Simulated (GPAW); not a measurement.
# GaAs: near-edge structure at the As K edge

GaAs, cubic, space group F4̄3m (No. 216), with a = 5.654 Å. Nearest to the absorbing atom are four Ga at 2.45 Å. The As K edge was computed with LDA in GPAW, from dipole transitions into the empty bands. One of the 8 atoms of the repeated cell carries a full core hole. Each line is drawn as a Gaussian of 2.14 eV full width that widens to 3.5 eV at 25 eV.

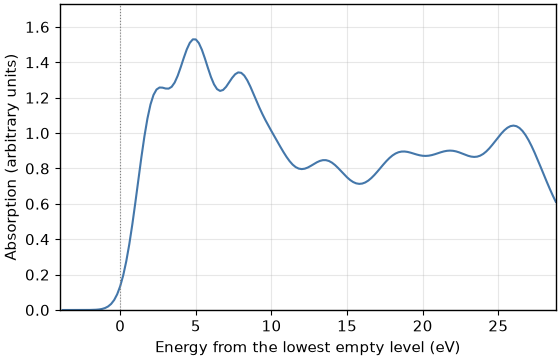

**Which states does this edge probe?** The curve maps the empty p states around the As atom, as the electron comes from a 1s level.

**At what energy does the curve first reach half of its greatest height?** At about 1.2 eV.

**At what energy does the absorption peak in the range shown?** 4.9 eV above the lowest empty level.

Only 5.7 Å part a hole from its images, so a larger cell could change the shape somewhat.

What the underlying runs cost (GPAW, LDA, GaAs, cutoff 430 eV), all on 4 MPI ranks of Arm Neoverse V1, shared host:

| run | atoms | k-mesh | spectrum's k-mesh | empty bands | core hole | wall time |
| --- | --- | --- | --- | --- | --- | --- |
| SCF | 2 | 8×8×8 | – | – | – | 4.2 s |
| core-level spectrum | 8 | 3×3×3 | 4×4×4 | 110 | FCH | 36 s |
